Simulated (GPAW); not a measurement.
## Energy-loss spectra of PbS (Galena) at finite momentum

What would EELS show for PbS (Galena) at finite q? The cell comes from an older database entry, whose edges can differ from later determinations, mostly by under a per cent.

Method: DFT, PBE, plane-wave PAW (GPAW data sets), scalar-relativistic, RPA, finite momentum transfer, in GPAW 26.7.0.

The database entry behind the starting cell differs from later determinations by our own check (about 0.1 % short), so it need not match the best structure at ambient conditions.

## Step 1: Starting point

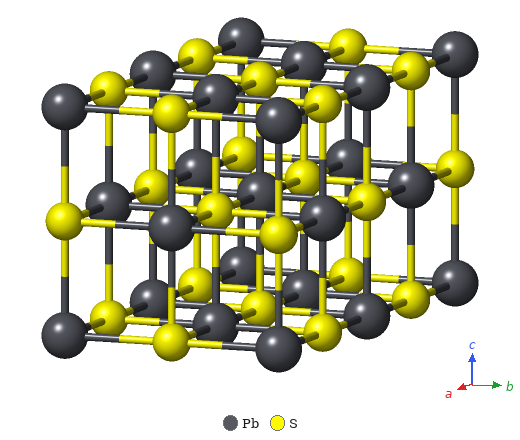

Start, viewed slightly off an axis; lead dark grey, sulfur yellow. 2×1×1 cells are drawn. This picture shows the conventional cell, with its axes. Some periodic images of atoms are drawn too.

As a file:

```xyz
2
Lattice="0.0000 2.9657 2.9657 2.9657 0.0000 2.9657 2.9657 2.9657 0.0000" Properties=species:S:1:pos:R:3 pbc="T T T"
Pb    0.0000    0.0000    0.0000
S     2.9657    2.9657    2.9657
```

## Step 2: Loss at finite momentum

At finite momentum transfer the loss function −Im 1/ε shows plasmons and single-particle transitions.

Contents of eels.py:

```python
import numpy as np
from gpaw.response.df import DielectricFunction

df = DielectricFunction('full.gpw', frequencies={'type': 'nonlinear', 'domega0': 0.03, 'omega2': 8},
                        ecut=50,
                        eta=0.15,
                        nbands=36,
                        txt='df.txt')
for i, q_c in enumerate([[0.1000000000, 0.0000000000, 0.0000000000], [0.2000000000, 0.0000000000, 0.0000000000], [0.3000000000, 0.0000000000, 0.0000000000], [0.4000000000, 0.0000000000, 0.0000000000]]):
    df.get_eels_spectrum(xc='RPA', q_c=np.array(q_c), filename=f'eels_{i}.csv')
```

Launch:

```bash
> OMP_NUM_THREADS=1 python eels.py
```

Output:

```text
Using integrator: PointIntegrator
NonLinearFrequencyDescriptor(from 0.000 to 49.845 eV, 465 points)
Nonperiodic BCs:  [False False False]
Using integrator: PointIntegrator
NonLinearFrequencyDescriptor(from 0.000 to 49.845 eV, 465 points)
Nonperiodic BCs:  [False False False]

Calculating chi0 body with:
    Ground state adapter containing:
    Number of spins: 1
    Number of kpoints: 1000
    Number of irreducible kpoints: 47
    Number of completely occupied states: 10
    Number of partially occupied states: 10

    Linear response parametrization:
    q_c: [0.1, 0.0, 0.0]
    Number of frequency points: 465
    Planewave cutoff: 50.0
    Number of bands: 36
    Number of planewaves: 52
    Broadening (eta): 0.15

Integrating chi0 body.

Symmetries of q_c:
    Direct symmetries (Uq -> q): 6
    Indirect symmetries (TUq -> q): 0
In total 6 allowed symmetries.

220 groups of equivalent kpoints. 78.0% reduction.

Integral kind: spectral function
```

The job ended after 73 s (1 thread of Arm Neoverse V1, shared host; peak memory 0.28 GiB).

Read-outs, printed or worked out from the files:

| Property | Result |
| --- | --- |
| centre of weight of the strongest loss peak in the window | 15.32 eV |

The loss function −Im 1/ε(q,E) has structure finer than the step of the table below, so its rows give means over 2 eV, whole bins alone (the curve runs from 0 to 28.2 eV). Peaks (eV: height): q = 0.18 Å⁻¹ 15.0: 2.21, 21.9: 1.48; q = 0.37 Å⁻¹ 8.9: 0.853, 15.9: 1.72, 21.9: 1.55; q = 0.55 Å⁻¹ 8.9: 0.953, 15.5: 1.33, 21.9: 1.58; q = 0.73 Å⁻¹ 9.0: 0.770, 22.3: 1.50.

The momentum lies along (-0.58, 0.58, 0.58); shown as far as the bands summed reach, 28 eV. Loss function −Im 1/ε(q,E) against energy loss; means over each step:

```tsv
energy loss (eV)	q = 0.18 Å⁻¹	q = 0.37 Å⁻¹	q = 0.55 Å⁻¹	q = 0.73 Å⁻¹
2	0.0201	0.0167	0.0129	0.00877
4	0.0637	0.0458	0.0388	0.0365
6	0.194	0.148	0.103	0.0884
8	0.431	0.438	0.411	0.356
10	0.564	0.621	0.663	0.624
12	0.747	0.669	0.563	0.487
14	1.33	1.12	0.928	0.762
16	1.70	1.57	1.27	0.945
18	0.719	0.820	0.930	0.922
20	0.935	0.939	0.978	1.02
22	1.18	1.24	1.32	1.37
24	0.621	0.715	0.851	1.02
26	0.526	0.538	0.572	0.628
```

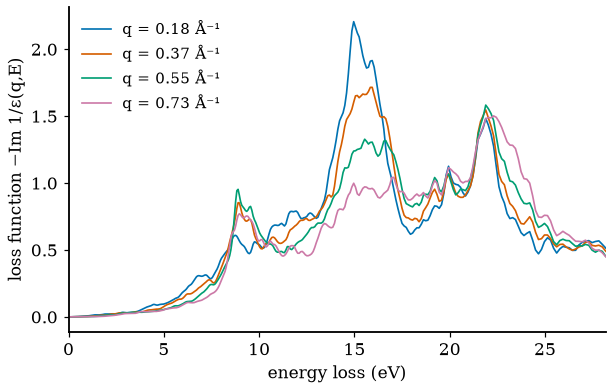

Loss function −Im 1/ε(q,E) against energy loss.

## Step 3: What came out

- centre of weight of the strongest loss peak in the window (loss at finite momentum, q = 0.18 per Å): 15.3 eV

In words: At q = 0.18 Å⁻¹ the loss function has distinct maxima near 8.7 eV, 15.0 eV, 19.9 eV and 21.9 eV. Heights and fine structure depend on the k-mesh and the broadening typed. Spin-orbit coupling is left out although heavy atoms are present. The window ends at 28 eV, and stronger loss can lie above it. Excitons are missing, and the PBE gap sets the onset of loss too low as a rule.

[Machine, clock and banner lines and Python warnings are left out of the logs.]

[Logs are printed without paths, hosts, clocks, repeated set-up lines and the standing remarks that a program may print on its own settings, such as how far it seeks lower states.]

[Hosts, paths, dates, database ids (printed as entryN), source tags and the programs' standing remarks are cut or masked in the printed files.]
